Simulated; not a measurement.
# A sum rule for AlN

AlN, hexagonal, space group P6₃mc (No. 186); a = 3.113 Å and c = 4.981 Å. The run used r²SCAN, for independent particles, on a mesh of 12 × 12 × 7 k-points with the bands interpolated in between, with Gaussian lines of 0.17 eV full width. The field points along the optic axis.

By the Kramers–Kronig relation, ε₂ at all energies fixes ε₁ at zero, which with the ions held still is ε∞.

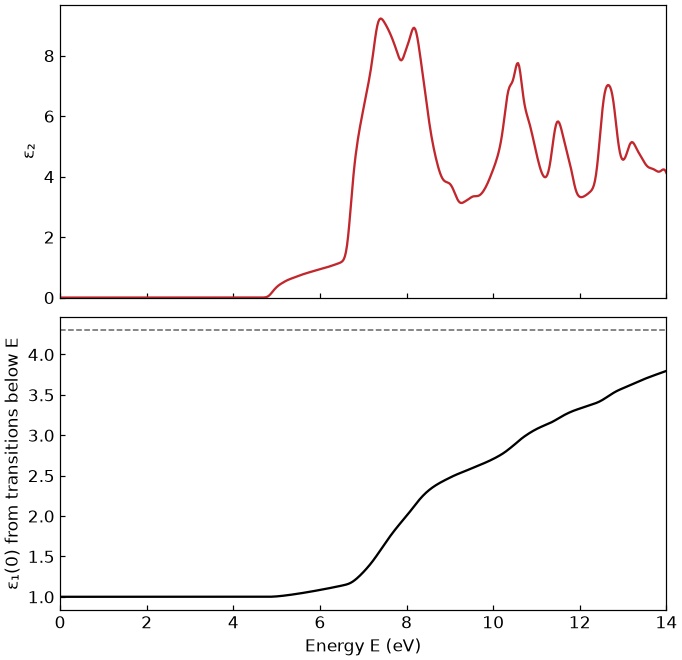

The lower curve adds up the transitions by ε₁(0) = 1 + (2/π) ∫ ε₂(E)/E dE, from zero to the energy on the axis. The dashed line marks where the run's own curve of ε₁ starts, 4.30. Half of what exceeds 1 is reached at 9.8 eV; transitions above 12 eV add 0.97. The integral ends at 3.80; the missing 0.50 belongs to transitions beyond the plot. Weighted with E instead of 1/E, the same integral counts electrons: up to 14 eV it comes to 3.9 electrons for each AlN.

Local fields, left out here, as a rule lower ε∞. The attraction between electron and hole is left out; it would move strength to lower energies. r²SCAN as a rule gives too small a gap, and with it too large a dielectric constant.

Values given without a source come from calculations.

Measured cost: 52 s on 4 threads of AMD EPYC (Zen 3), shared host (SCF, optical response and bands, r2SCAN, AlN, 4 atoms, k-mesh 8×8×5, cutoff 500 eV, dense mesh 12×12×7).
